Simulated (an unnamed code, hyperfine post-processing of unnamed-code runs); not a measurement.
# LiCrSi2O6: paramagnetic NMR shifts, part 2 of 2

Aim: the shifts that the unpaired electrons of Cr give to the NMR lines of 7Li, 29Si and 17O in LiCrSi2O6 at 320 K.

DFT, PBEsol+U, plane-wave PAW, default files, collinear spin, scalar-relativistic.

So far: Starting point; Saturated spin state.

### Step 3. Reversing single moments

Above the ordering point the moments are not free: their couplings set the Weiss constant, which scales every shift. Reversing one ion measures these couplings, and shows at once how much of each shift that ion sends.

The input, input.yaml:

```yaml
crystal:
  lattice:
    - [4.785, -4.291, 0.0]
    - [4.785, 4.291, 0.0]
    - [-1.8173050265, 0.0, 4.9446159043]
  atoms:
    - { symbol: Cr, position: [0.9091733524, 0.0908266476, 0.25], spin: -2.4 }
    - { symbol: Cr, position: [0.0908266476, 0.9091733524, 0.75], spin: 2.4 }
    - { symbol: Si, position: [0.3910605165, 0.206321578, 0.2614453303] }
    - { symbol: Si, position: [0.793678422, 0.6089394835, 0.2385546697] }
    - { symbol: Si, position: [0.6089394835, 0.793678422, 0.7385546697] }
    - { symbol: Si, position: [0.206321578, 0.3910605165, 0.7614453303] }
    - { symbol: O, position: [0.3631813555, 0.3549223507, 0.0459061119] }
    - { symbol: O, position: [0.6450776493, 0.6368186445, 0.4540938881] }
    - { symbol: O, position: [0.6368186445, 0.6450776493, 0.9540938881] }
    - { symbol: O, position: [0.3549223507, 0.3631813555, 0.5459061119] }
    - { symbol: O, position: [0.631551811, 0.1050367323, 0.332714152] }
    - { symbol: O, position: [0.8949632677, 0.368448189, 0.167285848] }
    - { symbol: O, position: [0.368448189, 0.8949632677, 0.667285848] }
    - { symbol: O, position: [0.1050367323, 0.631551811, 0.832714152] }
    - { symbol: O, position: [0.2007118395, 0.0290651353, 0.1470082494] }
    - { symbol: O, position: [0.9709348647, 0.7992881605, 0.3529917506] }
    - { symbol: O, position: [0.7992881605, 0.9709348647, 0.8529917506] }
    - { symbol: O, position: [0.0290651353, 0.2007118395, 0.6470082494] }
    - { symbol: Li, position: [0.2605619732, 0.7394380268, 0.25] }
    - { symbol: Li, position: [0.7394380268, 0.2605619732, 0.75] }
magnetization:
  spin_polarized: true
kpoints:
  mp_grid: { grid: [4, 4, 4] }
scf:
  lower_state_search: "off"
  occupations: { method: fermi_dirac, width: 0.02 }
hamiltonian:
  xc: pbesol
  hubbard: [{ species: Cr, l: d, u_eff: 3.7 }]
output:
  efg:
    contact_densities: true
    quadrupole_moments_barn: { Cr: -0.15, O: -0.02558, Li: -0.0401 }
  forces: false
```

Launch:

```bash
dft run input.yaml --threads 8 --pin off --max-ram 16384MiB --backend cpu --events-out ev --progress --plain --runs-dir out
```

Log:

```text
[a pick of lines, long numbers rounded; other set-up, energy and force rows are left out]
[...]
atom   1  Cr V_zz =    +0.938856   η = 0.2682   by run symmetry: allowed   C_q = -3.4052 MHz
[...]
atom   2  Cr V_zz =    +0.938856   η = 0.2682   by run symmetry: allowed   C_q = -3.4052 MHz
[...]
atom   3  Si V_zz =    -2.495204   η = 0.3196   by run symmetry: allowed
[...]
atom   4  Si V_zz =    -2.495204   η = 0.3196   by run symmetry: allowed
[...]
atom   5  Si V_zz =    -2.495203   η = 0.3196   by run symmetry: allowed
[...]
atom   6  Si V_zz =    -2.495203   η = 0.3196   by run symmetry: allowed
[...]
atom   7  O  V_zz =    +8.361803   η = 0.1368   by run symmetry: allowed   C_q = -5.1720 MHz
[...]
atom   8  O  V_zz =    +8.361803   η = 0.1368   by run symmetry: allowed   C_q = -5.1720 MHz
[...]
atom   9  O  V_zz =    +8.361803   η = 0.1368   by run symmetry: allowed   C_q = -5.1720 MHz
[...]
atom  10  O  V_zz =    +8.361803   η = 0.1368   by run symmetry: allowed   C_q = -5.1720 MHz
[...]
atom  11  O  V_zz =    +7.034635   η = 0.2090   by run symmetry: allowed   C_q = -4.3511 MHz
[...]
atom  12  O  V_zz =    +7.034635   η = 0.2090   by run symmetry: allowed   C_q = -4.3511 MHz
[...]
atom  13  O  V_zz =    +7.034635   η = 0.2090   by run symmetry: allowed   C_q = -4.3511 MHz
[...]
atom  14  O  V_zz =    +7.034635   η = 0.2090   by run symmetry: allowed   C_q = -4.3511 MHz
[...]
atom  15  O  V_zz =    -5.707480   η = 0.7495   by run symmetry: allowed   C_q = +3.5302 MHz
[...]
atom  16  O  V_zz =    -5.707480   η = 0.7495   by run symmetry: allowed   C_q = +3.5302 MHz
[...]
atom  17  O  V_zz =    -5.707480   η = 0.7495   by run symmetry: allowed   C_q = +3.5302 MHz
[...]
atom  18  O  V_zz =    -5.707480   η = 0.7495   by run symmetry: allowed   C_q = +3.5302 MHz
[...]
atom  19  Li V_zz =    -0.117093   η = 0.2965   by run symmetry: allowed   C_q = +0.1135 MHz
[...]
atom  20  Li V_zz =    -0.117093   η = 0.2965   by run symmetry: allowed   C_q = +0.1135 MHz
[...]
Occupation matrices written to <dir>
```

Run time: 20 s. Hardware: 8 threads of Arm Neoverse V1, shared host; peak memory 1.5 GiB; 2.5 min of CPU time.

The parallel state has -16336.6946 eV at zero smearing. Each flip reverses one ion with all its periodic images. It gives an energy and, by half the change of the contact field, the share of that set of ions in each shift at 320 K (ppm; atoms of one site can get unlike shares):

```tsv
atom reversed	energy (eV)	change (meV)	Li	Si	O(1)	O(2)	O(3)
Cr1	-16336.6919	2.7	122 / 468	1800 / 2890	368 / 600	-4860 / 325	-3350 / -2290
```

In mean-field theory Θ = ΔE (S + 1) / (6 S k_B): Θ = 9 K. Couplings between an ion and its own images are missing, but in this cell they lie beyond the nearest magnetic neighbours. Θ = 0 is used for the shifts.

### Step 4. The ladder of functionals

Spin transfer to the ligands hangs on how far the functional delocalises the open shell, so other levels show how much the fields depend on it.

Contact fields (T) with all moments parallel; times on 8 threads of Arm Neoverse V1, shared host.

```tsv
level	moment (μB)	time	Li	Si	O(1)	O(2)	O(3)
PBEsol +U Cr 3.7 eV	6.00	13 s	0.169	1.34	0.277	-1.30	-1.61
LDA +U Cr 2.5 eV	6.00	15 s	0.193	1.44	0.305	-1.26	-1.63
PBEsol +U Cr 4.5 eV	6.00	12 s	0.162	1.26	0.260	-1.45	-1.77
```

### Step 5. Shifts at temperature

The shift is δ = B · g μB (S + 1) / (3 k_B (T − Θ)) with g = 2; at 320 K and Θ = 0 K one tesla gives 3499 ppm. The anisotropy is a sum over point dipoles on the Cr ions, scaled alike; on atoms bound to Cr, spin in their own p shell adds an anisotropy that this leaves out.

```tsv
site	nucleus	δ_iso (ppm)	reduced anisotropy (ppm)	asymmetry
Li	7Li	590	-827	0.04
Si	29Si	4700	912	0.45
O(1)	17O	968	-424	0.71
O(2)	17O	-4540	2860	0.24
O(3)	17O	-5640	-2450	0.50
```

The reduced anisotropy is δ_zz − δ_iso, with zz the principal value farthest from δ_iso. The Weiss constant adds its own doubt: exchange couplings from semilocal functionals with a U can miss even their sign, and a Θ lower by 100 K would lower every shift by 24 %.

7Li MAS at 9.4 T (155.6 MHz), 40 kHz, 320 K; contact and dipolar shift alone, no orbital or quadrupolar part; lines under 1.5 % of the strongest are left out. Lines of the NMR spectrum (strongest = 100):

```tsv
position (ppm)	label	intensity
-438.4	Li -4	3.3
-181.2	Li -3	11
75.9	Li -2	39
333.0	Li -1	31
590.2	Li centre	69
847.3	Li +1	100
1104.5	Li +2	23
1361.6	Li +3	2.9
```

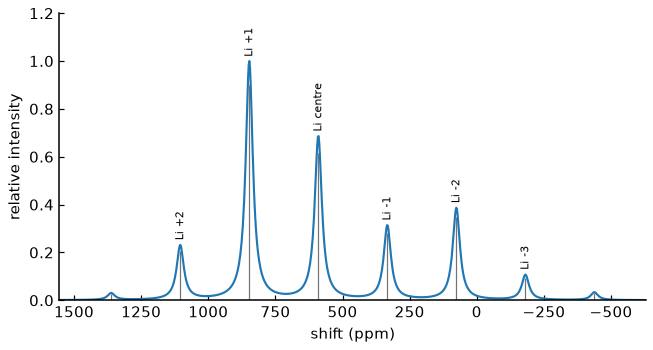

The NMR spectrum, broadened with Lorentzians of width 32 ppm; bars mark the lines.

29Si MAS at 9.4 T (79.6 MHz), 40 kHz, 320 K; contact and dipolar shift alone, no orbital or quadrupolar part; lines under 1.5 % of the strongest are left out. Lines of the NMR spectrum (strongest = 100):

```tsv
position (ppm)	label	intensity
3690.2	Si -2	3.5
4192.9	Si -1	33
4695.6	Si centre	100
5198.2	Si +1	22
5700.9	Si +2	8.3
```

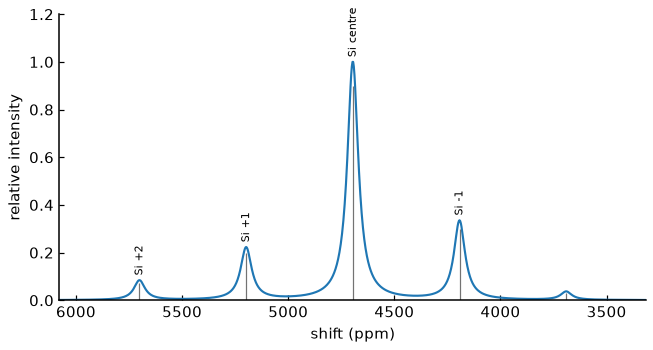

The NMR spectrum, broadened with Lorentzians of width 63 ppm; bars mark the lines.

### Step 6. What came out

```yaml
spin_of_cr: 1.50
weiss_constant_mean_field_rough_not_used: 9 K
7li_contact_shift_at_320_k_theta_0_k: 590 ppm
29si_contact_shift_at_320_k_theta_0_k: 4700 ppm
17o_contact_shift_at_320_k_theta_0_k: 968, -4540, -5640 ppm
```

In words: At 320 K the Cr moments shift 7Li on Li by 590 ppm, 29Si on Si by 4700 ppm, 17O on O(1) by 968 ppm, 17O on O(2) by -4540 ppm and 17O on O(3) by -5640 ppm, scaled with a pure Curie law. No measured Weiss constant is at hand, and the one from single flips is too rough to scale with, so the shifts are given for a pure Curie law; each 30 K of Θ would move them by about 9 %. The calculated Θ of 9 K would multiply them by 1.03. Over the levels shown that keep the moment, the field at Li runs from 0.162 T (PBEsol +U Cr 4.5 eV) to 0.193 T (LDA +U Cr 2.5 eV). 1 further run of this session (trial settings, or flips that did not finish) is not shown. All this holds only well above the ordering temperature and the strongest exchange, neither of which is computed. The orbital (chemical) shift and the pseudocontact shift from g anisotropy are not included. For anions bound to the magnetic ion the point-dipole anisotropy lacks the spin in their own p orbitals, and their lines are broad and relax fast. The dipole sum is for a spherical crystallite; bulk susceptibility, which broadens real lines, and quadrupolar couplings are left out.

[Logs are printed without paths, hosts, clocks, repeated set-up lines and the standing remarks that a program may print on its own settings, such as how far it seeks lower states.]

[Hosts, paths, dates, database ids (printed as entryN), source tags and the programs' standing remarks are cut or masked in the printed files.]
